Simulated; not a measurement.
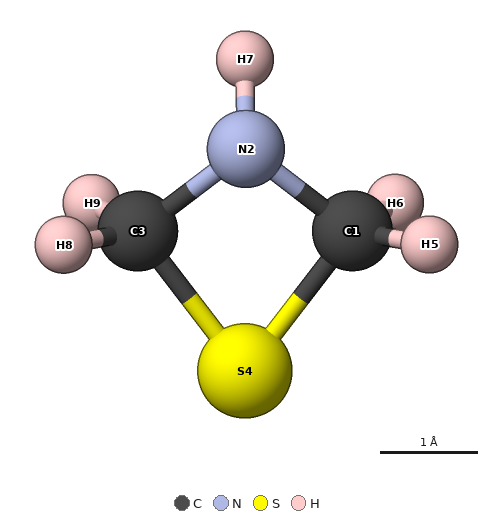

Figure 1. The structure as given in the input (ball-and-stick view, seen at a tilt; atoms are numbered from 1 in the order of the input). Bond lengths as drawn: C–H 1.09 to 1.10 Å, C–N 1.46 Å, C–S 1.83 Å and H–N 1.01 Å.

**C₂H₅NS: molecular dynamics (part 1 of 2)**

System: C₂H₅NS.
Method: RKS PBE-d3bj/def2-SVP.

The geometry comes from this level: PBE0-D4/def2-TZVP. Figures and captions count atoms from 1; the log counts them from 0 in places.

**Input file**
```yaml
crystal:
  periodic: [false, false, false]
  atoms:
    - {symbol: C, position_ang: [-0.318109, 0.852849, -0.640963]}
    - {symbol: N, position_ang: [0.807831, 0.047992, -0.176036]}
    - {symbol: C, position_ang: [0.058575, -0.992605, 0.522150]}
    - {symbol: S, position_ang: [-1.496761, -0.503282, -0.304355]}
    - {symbol: H, position_ang: [-0.261078, 1.134823, -1.694409]}
    - {symbol: H, position_ang: [-0.536027, 1.739914, -0.034460]}
    - {symbol: H, position_ang: [1.457002, 0.552283, 0.413857]}
    - {symbol: H, position_ang: [0.380671, -2.009240, 0.287163]}
    - {symbol: H, position_ang: [-0.003502, -0.869035, 1.609852]}
basis:
  gaussian: {orbitals: def2-SVP}
hamiltonian: {xc: {name: PBE}, dispersion: d3bj}
md: {timestep: 2 fs, n_steps: 20, ensemble: nve, temperature: 700, initial_velocities: maxwell_boltzmann, seed: 695}
```

Launch command:
```bash
dft run in.yaml --threads 2 --pin off --events-out ev --progress --plain --max-ram 4352MiB
```

**Log**
```
Functional definition: PBE
  name "PBE"
  cite "Perdew, Burke & Ernzerhof, Phys. Rev. Lett. 77, 3865 (1996) doi:10.1103/PhysRevLett.77.3865"
  parent pbe
  parameter kappa = 0.804
  parameter beta = 0.06672455060314922
  exchange = pbe_x(kappa = kappa, mu = beta*pi^2/3)
  correlation = pbe_c(beta = beta)
983 factors; their error is unknown
mean field evaluation 1: about -14456.0264 eV, gradient 5.8e1 eV
mean field evaluation 2: about -14435.6134 eV, gradient 1.1e2 eV
mean field evaluation 4: about -14464.1558 eV, gradient 4.3e0 eV
mean field evaluation 8: about -14464.1309 eV, gradient 3.3e-1 eV
mean field evaluation 16: about -14464.1311 eV, gradient 3.0e-5 eV
mean field -14464.13106952 eV, -531.5470126647 hartree, gradient 1.8e-5 eV, S^2 0.000000; 0 other end points of the search recorded, 0 dependent functions left out
the calculation of the forces begins
reference -14464.13109716 eV, -531.5470136803 hartree; 20, 20 occupied and 65, 65 virtual orbitals, 983 factors
md step     0: t =     0.00 fs  T =   700.0 K  F+E_penalty+E_count = -14464.31909242 eV  E_kin = 0.633374 eV  conserved = -14463.68571842 eV  (28 SCF iters)
these checks for a lower state are left out or cut short: starts, cluster_reference, orbital_swaps, neighbouring_geometries, increment
983 factors; their error is unknown
mean field -14464.03717181 eV, -531.5435619875 hartree, gradient 1.9e-5 eV, S^2 0.000000; 0 other end points of the search recorded, 0 dependent functions left out
[... from here on the field's lines of each further geometry are left out, up to the last ...]
md step     1: t =     2.00 fs  T =   607.1 K  F+E_penalty+E_count = -14464.22399166 eV  E_kin = 0.549283 eV  conserved = -14463.67470873 eV  (27 SCF iters, 3 dispersion substeps)
md step     2: t =     4.00 fs  T =   390.7 K  F+E_penalty+E_count = -14464.01609504 eV  E_kin = 0.353510 eV  conserved = -14463.66258536 eV  (28 SCF iters, 3 dispersion substeps)
md step     3: t =     6.00 fs  T =   239.2 K  F+E_penalty+E_count = -14463.88116910 eV  E_kin = 0.216456 eV  conserved = -14463.66471262 eV  (28 SCF iters, 3 dispersion substeps)
md step     4: t =     8.00 fs  T =   169.0 K  F+E_penalty+E_count = -14463.81190984 eV  E_kin = 0.152879 eV  conserved = -14463.65903095 eV  (30 SCF iters, 3 dispersion substeps)
md step     5: t =    10.00 fs  T =   225.4 K  F+E_penalty+E_count = -14463.87072904 eV  E_kin = 0.203935 eV  conserved = -14463.66679396 eV  (30 SCF iters, 3 dispersion substeps)
md step     6: t =    12.00 fs  T =   331.5 K  F+E_penalty+E_count = -14463.96812957 eV  E_kin = 0.299936 eV  conserved = -14463.66819325 eV  (29 SCF iters, 3 dispersion substeps)
md step     7: t =    14.00 fs  T =   413.5 K  F+E_penalty+E_count = -14464.04767632 eV  E_kin = 0.374107 eV  conserved = -14463.67356933 eV  (30 SCF iters, 3 dispersion substeps)
md step     8: t =    16.00 fs  T =   444.1 K  F+E_penalty+E_count = -14464.06863062 eV  E_kin = 0.401816 eV  conserved = -14463.66681427 eV  (29 SCF iters, 3 dispersion substeps)
md step     9: t =    18.00 fs  T =   465.9 K  F+E_penalty+E_count = -14464.09560042 eV  E_kin = 0.421527 eV  conserved = -14463.67407351 eV  (29 SCF iters, 3 dispersion substeps)
md step    10: t =    20.00 fs  T =   435.9 K  F+E_penalty+E_count = -14464.06515610 eV  E_kin = 0.394444 eV  conserved = -14463.67071253 eV  (30 SCF iters, 3 dispersion substeps)
md step    11: t =    22.00 fs  T =   358.1 K  F+E_penalty+E_count = -14463.99012578 eV  E_kin = 0.324043 eV  conserved = -14463.66608266 eV  (31 SCF iters, 3 dispersion substeps)
md step    12: t =    24.00 fs  T =   315.6 K  F+E_penalty+E_count = -14463.95520034 eV  E_kin = 0.285585 eV  conserved = -14463.66961514 eV  (30 SCF iters, 3 dispersion substeps)
md step    13: t =    26.00 fs  T =   303.4 K  F+E_penalty+E_count = -14463.93825743 eV  E_kin = 0.274533 eV  conserved = -14463.66372469 eV  (30 SCF iters, 3 dispersion substeps)
md step    14: t =    28.00 fs  T =   329.6 K  F+E_penalty+E_count = -14463.96749039 eV  E_kin = 0.298221 eV  conserved = -14463.66926912 eV  (29 SCF iters, 3 dispersion substeps)
md step    15: t =    30.00 fs  T =   381.6 K  F+E_penalty+E_count = -14464.01036062 eV  E_kin = 0.345295 eV  conserved = -14463.66506605 eV  (30 SCF iters, 3 dispersion substeps)
md step    16: t =    32.00 fs  T =   425.5 K  F+E_penalty+E_count = -14464.06519950 eV  E_kin = 0.384975 eV  conserved = -14463.68022402 eV  (28 SCF iters, 3 dispersion substeps)
md step    17: t =    34.00 fs  T =   365.5 K  F+E_penalty+E_count = -14463.99102516 eV  E_kin = 0.330717 eV  conserved = -14463.66030814 eV  (28 SCF iters, 3 dispersion substeps)
md step    18: t =    36.00 fs  T =   358.6 K  F+E_penalty+E_count = -14463.99598241 eV  E_kin = 0.324483 eV  conserved = -14463.67149932 eV  (30 SCF iters, 3 dispersion substeps)
md step    19: t =    38.00 fs  T =   342.0 K  F+E_penalty+E_count = -14463.98004358 eV  E_kin = 0.309412 eV  conserved = -14463.67063155 eV  (46 SCF iters, 3 dispersion substeps)
the calculation of the forces begins
reference -14463.75183639 eV, -531.5330761040 hartree; 20, 20 occupied and 65, 65 virtual orbitals, 983 factors
983 factors; their error is unknown
mean field evaluation 192: about -14463.8034 eV, gradient 2.4e0 eV
mean field -14463.75180832 eV, -531.5330750726 hartree, gradient 2.4e-5 eV, S^2 0.000000; 1 other end points of the search recorded, 0 dependent functions left out
the calculation of the forces begins
reference -14463.75183639 eV, -531.5330761040 hartree; 20, 20 occupied and 65, 65 virtual orbitals, 983 factors
md step    20: t =    40.00 fs  T =   309.4 K  F+E_penalty+E_count = -14463.93798226 eV  E_kin = 0.279960 eV  conserved = -14463.65802183 eV  (46 SCF iters, 3 dispersion substeps)
```

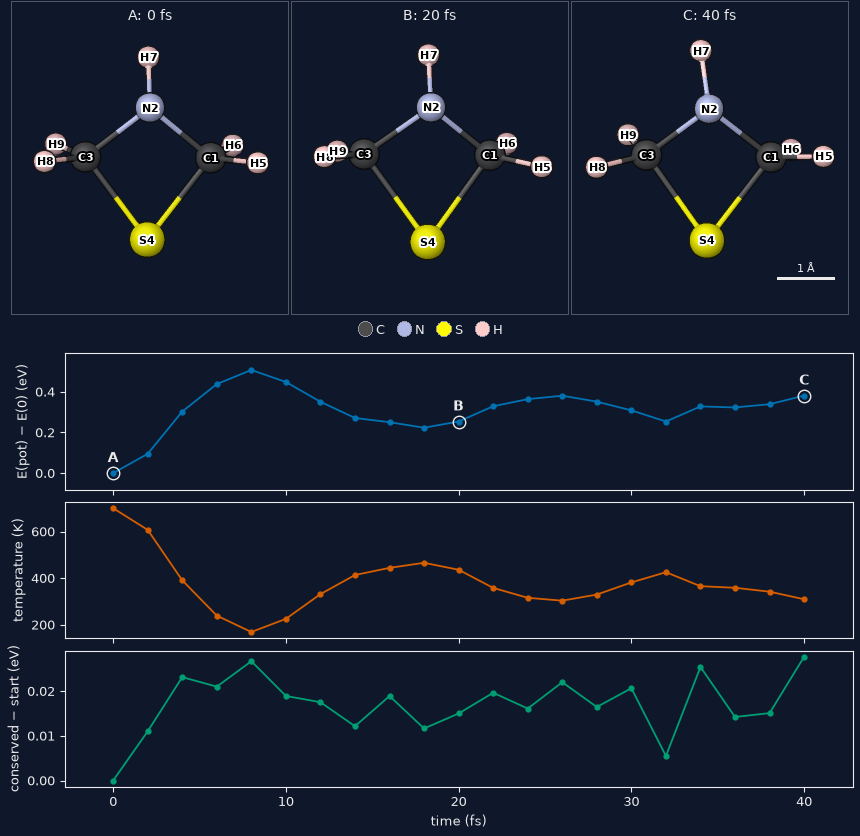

Figure 2. Frames of the molecular dynamics (ball-and-stick, seen on its broad side) above the curves, on which the letters mark them. The trajectory kept here has 21 frames over 40 fs. The temperature starts at 700 K, ranges from 169 to 700 K and averages 357 K over the second half. The potential energy ends 0.381 eV above its first value. The conserved quantity stays within 0.028 eV. After an unweighted best fit of the last frame on the first, the root-mean-square displacement is 0.21 Å.

```
Total energy: -14463.93801033 eV, -531.5399178702 hartree
Atom 0 at    -0.340114     0.905282    -0.576460 Å, force     0.739730     0.108309     1.338928 eV/Å
Atom 1 at     0.819035    -0.005560    -0.230573 Å, force     0.437196     0.700326    -0.490699 eV/Å
Atom 2 at     0.070758    -0.942819     0.555792 Å, force    -1.129041     1.256891     1.779773 eV/Å
Atom 3 at    -1.498541    -0.528501    -0.330544 Å, force    -0.036728     0.338386     0.009127 eV/Å
Atom 4 at    -0.246552     1.359678    -1.562136 Å, force    -0.112254    -0.043797    -0.819151 eV/Å
Atom 5 at    -0.673228     1.786672     0.120185 Å, force     0.798954    -1.126016    -0.295648 eV/Å
Atom 6 at     1.709686     0.310608     0.242722 Å, force    -1.117717     0.328409    -0.538392 eV/Å
Atom 7 at     0.211256    -2.019018     0.548903 Å, force     0.822572    -0.768035    -0.250691 eV/Å
Atom 8 at     0.053853    -0.560952     1.653666 Å, force    -0.402713    -0.794473    -0.733246 eV/Å
Dipole moment:     0.282604     0.191825     0.218295 e Å
```

**Trajectory as extended XYZ (Å, eV, eV/Å), 21 frames, from step=0 to step=20**
```
9
Properties=species:S:1:pos:R:3:forces:R:3 step=0 time_fs=0.0 energy=-14464.31909 temperature=700.0
C    -0.3181    0.8528   -0.6410    0.3036  -0.3152   0.1288
N     0.8078    0.0480   -0.1760   -0.0546  -0.2297  -0.3468
C     0.0586   -0.9926    0.5222    0.1735   0.3218  -0.2727
S    -1.4968   -0.5033   -0.3044   -0.8096  -0.2510  -0.1360
H    -0.2611    1.1348   -1.6944   -0.0183   0.2347  -0.6355
H    -0.5360    1.7399   -0.0345   -0.1559   0.5804   0.3074
H     1.4570    0.5523    0.4139    0.4355   0.3135   0.3564
H     0.3807   -2.0092    0.2872    0.1629  -0.6534  -0.0757
H    -0.0035   -0.8690    1.6099   -0.0371  -0.0012   0.6741
9
Properties=species:S:1:pos:R:3:forces:R:3 step=1 time_fs=2.0 energy=-14464.22399 temperature=607.1
C    -0.3426    0.8734   -0.6371    1.7234  -1.4293  -1.0207
N     0.8242    0.0336   -0.1747   -0.0131   1.0267  -0.3134
C     0.0623   -0.9934    0.5265    0.5421  -0.6101   0.1272
S    -1.5012   -0.5048   -0.3098   -0.4605  -0.1945   0.1689
H    -0.2128    1.1417   -1.7235   -0.3951   0.0953   0.4662
H    -0.5338    1.7422   -0.0275   -0.2896   1.0238   0.5788
H     1.4862    0.5702    0.4331   -0.4975  -0.4719  -0.3572
H     0.3510   -2.0832    0.3370   -0.1039   0.8370   0.0259
H     0.1082   -0.8101    1.6209   -0.5059  -0.2770   0.3243
9
Properties=species:S:1:pos:R:3:forces:R:3 step=2 time_fs=4.0 energy=-14464.01610 temperature=390.7
C    -0.3616    0.8894   -0.6364    2.3618  -1.0183  -0.6326
N     0.8405    0.0221   -0.1743   -0.5081   1.4253  -0.7133
C     0.0677   -0.9962    0.5313    0.6371  -0.5622   1.0640
S    -1.5062   -0.5065   -0.3151   -0.0987  -0.1217   0.4009
H    -0.1797    1.1521   -1.7348   -0.6659   0.0560   0.9437
H    -0.5426    1.7836    0.0017   -0.0853   0.0342  -0.1176
H     1.4963    0.5701    0.4387   -0.6230  -0.6043  -0.4175
H     0.3174   -2.1252    0.3879   -0.0695   1.3961  -0.0907
H     0.2006   -0.7617    1.6443   -0.9484  -0.6052  -0.4369
9
Properties=species:S:1:pos:R:3:forces:R:3 step=3 time_fs=6.0 energy=-14463.88117 temperature=239.2
C    -0.3730    0.9021   -0.6378    2.4659  -0.7022   0.6448
N     0.8555    0.0144   -0.1758   -1.6237   0.8925  -1.5947
C     0.0752   -1.0008    0.5394    0.3747   0.4177   1.3316
S    -1.5113   -0.5084   -0.3199    0.2219  -0.0301   0.5688
H    -0.1720    1.1648   -1.7099   -0.6554   0.1627   0.3818
H    -0.5547    1.8264    0.0263    0.1032  -0.8608  -0.6872
H     1.4826    0.5468    0.4283    0.1105   0.0389   0.2780
H     0.2811   -2.1137    0.4353    0.2060   0.7713  -0.3485
H     0.2567   -0.7365    1.6510   -1.2031  -0.6899  -0.5746
9
Properties=species:S:1:pos:R:3:forces:R:3 step=4 time_fs=8.0 energy=-14463.81191 temperature=169.0
C    -0.3765    0.9126   -0.6372    2.2667  -1.1867   1.8236
N     0.8659    0.0093   -0.1817   -2.2384   0.4662  -1.9661
C     0.0839   -1.0040    0.5519   -0.2451   1.9149   0.7120
S    -1.5161   -0.5103   -0.3240    0.4711   0.0676   0.6858
H    -0.1895    1.1836   -1.6704   -0.4070   0.3421  -0.7923
H    -0.5628    1.8362    0.0247    0.1406  -0.9030  -0.5716
H     1.4731    0.5250    0.4285    0.5932   0.5196   0.7054
H     0.2527   -2.0726    0.4693    0.5747  -0.7795  -0.6319
H     0.2667   -0.7377    1.6357   -1.1557  -0.4411   0.0352
9
Properties=species:S:1:pos:R:3:forces:R:3 step=5 time_fs=10.0 energy=-14463.87073 temperature=225.4
C    -0.3727    0.9192   -0.6307    2.1488  -2.0917   1.1620
N     0.8702    0.0054   -0.1931   -1.4535   1.0747  -0.8035
C     0.0918   -1.0011    0.5666   -0.7866   1.8988  -0.6173
S    -1.5204   -0.5122   -0.3273    0.6563   0.1462   0.7594
H    -0.2225    1.2156   -1.6612   -0.2559   0.2102  -0.8727
H    -0.5656    1.8114    0.0011    0.0154  -0.0704   0.2255
H     1.4864    0.5231    0.4558   -0.1205  -0.0187  -0.1682
H     0.2463   -2.0614    0.4791    0.6719  -1.1356  -0.6904
H     0.2325   -0.7558    1.6217   -0.8759  -0.0134   1.0053
```

Run time: the run behind this (9 atoms in its input) took 28 s on 2 threads of Intel Xeon Platinum 8488C. The host was shared, and the program was a development build.
